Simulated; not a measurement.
# Geometry relaxation, with input and output: CHN

- system: CHN
- method: RKS PBE0-D4/def2-TZVP

Figures and captions count atoms from 1; the log counts them from 0 in places.

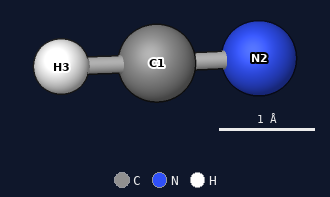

Figure 1. The structure as given in the input (ball-and-stick view, seen at a tilt; atoms are numbered from 1 in the order of the input). Bond lengths as drawn: C–H 1.07 Å and C–N 1.15 Å.

### The input
```yaml
crystal:
  periodic: [false, false, false]
  atoms:
    - {symbol: C, position_ang: [-0.221107, -0.251468, -2.542623]}
    - {symbol: N, position_ang: [-0.512656, -1.105144, -3.249299]}
    - {symbol: H, position_ang: [0.050066, 0.539456, -1.871805]}
basis:
  gaussian: {orbitals: def2-TZVP}
hamiltonian: {xc: pbe0, dispersion: d4}
relax: {f_tol: 0.005, max_steps: 200}
```

Machine: 4 threads of Arm Neoverse V2, 23 GiB of memory available, shared host.

Command:
```bash
dft run in.yaml --threads 4 --pin off --events-out ev --progress --plain --max-ram 9574MiB
```

### What the program printed
```
Functional definition: PBE0
  name "PBE0"
  cite "Adamo & Barone, J. Chem. Phys. 110, 6158 (1999) doi:10.1063/1.478522"
  cite "Perdew, Burke & Ernzerhof, Phys. Rev. Lett. 77, 3865 (1996) doi:10.1103/PhysRevLett.77.3865"
  parent pbe
  parameter a = 0.25
  parameter kappa = 0.804
  parameter beta = 0.06672455060314922
  exchange = (1 - a)*pbe_x(kappa = kappa, mu = beta*pi^2/3) + a*exact_x
  correlation = pbe_c(beta = beta)
379 factors; their error is unknown
mean field evaluation 1: about -2536.7785 eV, gradient 4.0e1 eV
mean field evaluation 2: about -2531.2754 eV, gradient 6.3e1 eV
mean field evaluation 4: about -2540.0463 eV, gradient 1.5e0 eV
mean field evaluation 8: about -2540.0576 eV, gradient 2.8e-2 eV
mean field -2540.05757875 eV, -93.3453943062 hartree, gradient 6.7e-5 eV, S^2 0.000000; 0 other end points of the search recorded, 0 dependent functions left out
the calculation of the forces begins
reference -2540.05759622 eV, -93.3453949481 hartree; 7, 7 occupied and 61, 61 virtual orbitals, 379 factors
relax step   1: F+E_penalty+E_count = -2540.07259525 eV  Δ(F+E_penalty+E_count) = +0.000e0 eV  max|allowed force component| = 9.407e-2 eV/Å  Δτ_max = 0.0000 Å  (25 SCF iters, accepted)
these checks for a lower state are left out or cut short: starts, cluster_reference, orbital_swaps, neighbouring_geometries, increment
379 factors; their error is unknown
mean field evaluation 16: about -2540.0515 eV, gradient 3.1e-1 eV
mean field -2540.05781277 eV, -93.3454029062 hartree, gradient 2.5e-5 eV, S^2 0.000000; 0 other end points of the search recorded, 0 dependent functions left out
the calculation of the forces begins
reference -2540.05783024 eV, -93.3454035482 hartree; 7, 7 occupied and 61, 61 virtual orbitals, 379 factors
relax step   2: F+E_penalty+E_count = -2540.07282944 eV  Δ(F+E_penalty+E_count) = -2.342e-4 eV  max|allowed force component| = 4.280e-2 eV/Å  Δτ_max = 0.0018 Å  (29 SCF iters, accepted)
these checks for a lower state are left out or cut short: starts, cluster_reference, orbital_swaps, neighbouring_geometries, increment
379 factors; their error is unknown
mean field -2540.05786013 eV, -93.3454046469 hartree, gradient 2.5e-5 eV, S^2 0.000000; 0 other end points of the search recorded, 0 dependent functions left out
the calculation of the forces begins
reference -2540.05787761 eV, -93.3454052889 hartree; 7, 7 occupied and 61, 61 virtual orbitals, 379 factors
relax step   3: F+E_penalty+E_count = -2540.07287683 eV  Δ(F+E_penalty+E_count) = -4.739e-5 eV  max|allowed force component| = 2.097e-2 eV/Å  Δτ_max = 0.0009 Å  (29 SCF iters, accepted)
these checks for a lower state are left out or cut short: starts, cluster_reference, orbital_swaps, neighbouring_geometries, increment
379 factors; their error is unknown
mean field evaluation 32: about -2540.0514 eV, gradient 3.8e-1 eV
mean field -2540.05791408 eV, -93.3454066295 hartree, gradient 2.5e-5 eV, S^2 0.000000; 0 other end points of the search recorded, 0 dependent functions left out
the calculation of the forces begins
reference -2540.05793156 eV, -93.3454072716 hartree; 7, 7 occupied and 61, 61 virtual orbitals, 379 factors
relax step   4: F+E_penalty+E_count = -2540.07293077 eV  Δ(F+E_penalty+E_count) = -5.394e-5 eV  max|allowed force component| = 7.900e-4 eV/Å  Δτ_max = 0.0028 Å  (29 SCF iters, accepted)
```

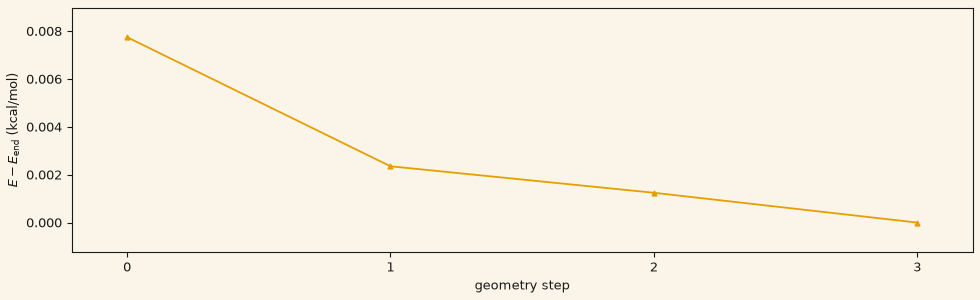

Figure 2. Progress of the relaxation, step by step (the first geometry is step 0 here and step 1 in the log). C1 moves most after the best rigid fit: 0.004 Å. Largest moves by element: C 0.004 Å, H 0.003 Å, N 0.002 Å. After 3 geometry steps the energy has fallen by 0.01 kcal/mol. Largest force component: 0.094 eV/Å at the start, 0.00079 eV/Å at the end. (Atoms are counted from 1 in the order of the input.)

```
379 factors; their error is unknown
mean field -2540.05791408 eV, -93.3454066295 hartree, gradient 2.5e-5 eV, S^2 0.000000; 1 other end points of the search recorded, 0 dependent functions left out
the calculation of the forces begins
reference -2540.05793156 eV, -93.3454072716 hartree; 7, 7 occupied and 61, 61 virtual orbitals, 379 factors
Total energy: -2540.07294824 eV, -93.3459591246 hartree
Atom 0 at    -0.221393    -0.253364    -2.538680 Å, force     0.000218     0.000579     0.000790 eV/Å
Atom 1 at    -0.512074    -1.102932    -3.250114 Å, force    -0.000225    -0.000629    -0.000674 eV/Å
Atom 2 at     0.049770     0.539140    -1.874934 Å, force     0.000007     0.000051    -0.000116 eV/Å
Dipole moment:     0.160228     0.468291     0.392175 e Å
```

### Trajectory as extended XYZ (Å, eV, eV/Å), 4 frames, from step=1 to step=4
```
3
Properties=species:S:1:pos:R:3:forces:R:3 step=1 energy=-2540.07260
C    -0.2211   -0.2515   -2.5426    0.0175   0.0413   0.0862
N    -0.5127   -1.1051   -3.2493    0.0117   0.0388   0.0079
H     0.0501    0.5395   -1.8718   -0.0292  -0.0801  -0.0941
3
Properties=species:S:1:pos:R:3:forces:R:3 step=2 energy=-2540.07283
C    -0.2210   -0.2513   -2.5417    0.0027  -0.0005   0.0428
N    -0.5124   -1.1042   -3.2489    0.0023   0.0106  -0.0119
H     0.0497    0.5383   -1.8732   -0.0049  -0.0101  -0.0309
3
Properties=species:S:1:pos:R:3:forces:R:3 step=3 energy=-2540.07288
C    -0.2210   -0.2516   -2.5408   -0.0050  -0.0210   0.0151
N    -0.5122   -1.1037   -3.2490    0.0010   0.0059  -0.0108
H     0.0495    0.5381   -1.8739    0.0040   0.0150  -0.0043
3
Properties=species:S:1:pos:R:3:forces:R:3 step=4 energy=-2540.07293
C    -0.2214   -0.2534   -2.5387    0.0002   0.0006   0.0008
N    -0.5121   -1.1029   -3.2501   -0.0002  -0.0006  -0.0007
H     0.0498    0.5391   -1.8749    0.0000   0.0001  -0.0001
```

### Key numbers

```json
{"quantity": "outcome", "value": "converged"}
{"quantity": "total energy", "value": "−2540.0729 eV"}
{"quantity": "mean-field energy", "value": "−2540.0579 eV"}
{"quantity": "dispersion energy", "value": "−0.0150 eV"}
{"quantity": "SCF solution under orbital rotations", "value": "stable"}
{"quantity": "largest force (length of the vector) at the end", "value": "0.001 eV/Å"}
{"quantity": "dipole moment", "value": "3.03 D"}
{"quantity": "wall time", "value": "1.1 s (CPU time 3.1 s)"}
{"quantity": "peak memory", "value": "0.53 GiB"}
```
